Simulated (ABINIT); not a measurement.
# Band structure of Si

Si (space group Fd3̄m, No. 227), a = 5.427 Å. The plot shows bands calculated in ABINIT with the PBE functional (a plane-wave cutoff of 381 eV). Dots are the computed points. Zero is the top of the valence band.

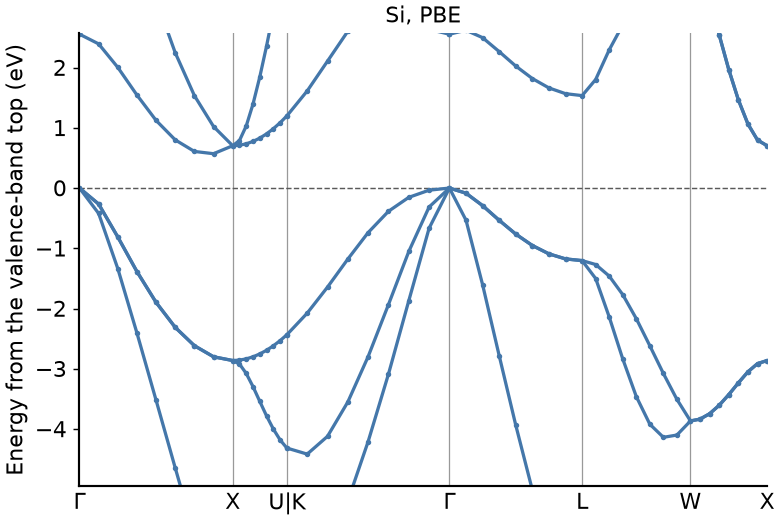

**Where on the path does the valence band peak?** At Γ.

**Where does the lowest empty state lie?** Between X and Γ (about 13 % of the way from X).

**Is the gap on this path direct, and how large is it?** Indirect, 0.57 eV; the smallest vertical gap is 2.55 eV.

PBE as a rule gives too small a gap, so the measured one is probably larger.

The crystal structure behind this run, an ordinary form of Si, was measured under non-ambient conditions.

Measured cost of this study's runs, whether or not they are used above (ABINIT, PBE, Si, 2 atoms, cutoff 14 Ha), all on 8 MPI ranks of AMD EPYC 7B13 (Zen 3), shared host:

| run | k-mesh | wall time |
| --- | --- | --- |
| SCF | 6×6×6 | 2.1 s |
| bands | – | 2.8 s |

Each time is that of one step. Some steps read the files of earlier runs, which need not all be listed here.
